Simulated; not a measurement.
## Single-point calculation of SiH3

SiH3, multiplicity 2, computed with UKS BHLYP-D4/def2-TZVPP.

The geometry comes from this level: PBE0-D4/def2-TZVP.

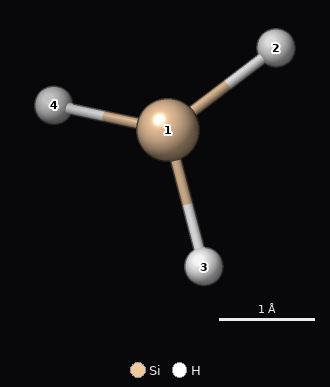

Fig. 1: The input geometry (ball-and-stick view, seen at a tilt; atoms are numbered from 1 in the order of the input).

### Input
```yaml
crystal:
  periodic: [false, false, false]
  atoms:
    - {symbol: Si, position_ang: [-0.562611, -0.548402, -2.348898]}
    - {symbol: H, position_ang: [-1.357704, -1.651516, -1.749620]}
    - {symbol: H, position_ang: [-1.271071, 0.058372, -3.505652]}
    - {symbol: H, position_ang: [0.795995, -1.011806, -2.733102]}
basis:
  gaussian: {orbitals: def2-TZVPP}
magnetization: {spin_polarized: true, initial_magnetization: 1}
hamiltonian: {xc: {name: BHLYP}, dispersion: d4}
```

Run on 8 threads of Arm Neoverse V2, 23 GiB of memory available, shared host.

Launch command:
```bash
dft run in.yaml --threads 8 --pin off --events-out ev --progress --plain --max-ram 19148MiB
```

### Log
```
Functional definition: BHLYP
  name "BHLYP"
  cite "Becke, J. Chem. Phys. 98, 1372 (1993) doi:10.1063/1.464304"
  cite "Becke, Phys. Rev. A 38, 3098 (1988) doi:10.1103/PhysRevA.38.3098"
  cite "Lee, Yang & Parr, Phys. Rev. B 37, 785 (1988) doi:10.1103/PhysRevB.37.785"
  parameter a = 0.5
  exchange = (1 - a)*b88_x + a*exact_x
  correlation = lyp_c
487 factors; their error is unknown
mean field evaluation 1: about -7924.6233 eV, gradient 5.4e0 eV
mean field evaluation 2: about -7924.8616 eV, gradient 1.7e0 eV
mean field evaluation 4: about -7924.8845 eV, gradient 1.1e-1 eV
mean field evaluation 8: about -7924.9321 eV, gradient 7.9e-3 eV
mean field evaluation 16: about -7924.9321 eV, gradient 6.2e-5 eV
mean field -7924.93210839 eV, -291.2358832713 hartree, gradient 6.2e-5 eV, S^2 0.752286; 0 other end points of the search recorded, 0 dependent functions left out
reference -7924.93224562 eV, -291.2358883144 hartree; 9, 8 occupied and 75, 76 virtual orbitals, 487 factors
Total energy: -7924.97163065 eV, -291.2373356876 hartree
```

### Results in brief

```csv
quantity,value
outcome,converged
total energy,−7924.9716 eV
mean-field energy,−7924.9322 eV
dispersion energy,−0.0394 eV
⟨S²⟩,0.752
SCF solution under orbital rotations,stable
peak memory,0.5 GiB
```

The BHLYP-D4/def2-TZVPP run behind this (4 atoms in its input) took 0.25 s on 8 threads of Arm Neoverse V2. The machine was shared, so the time is rough. The program was a development build.
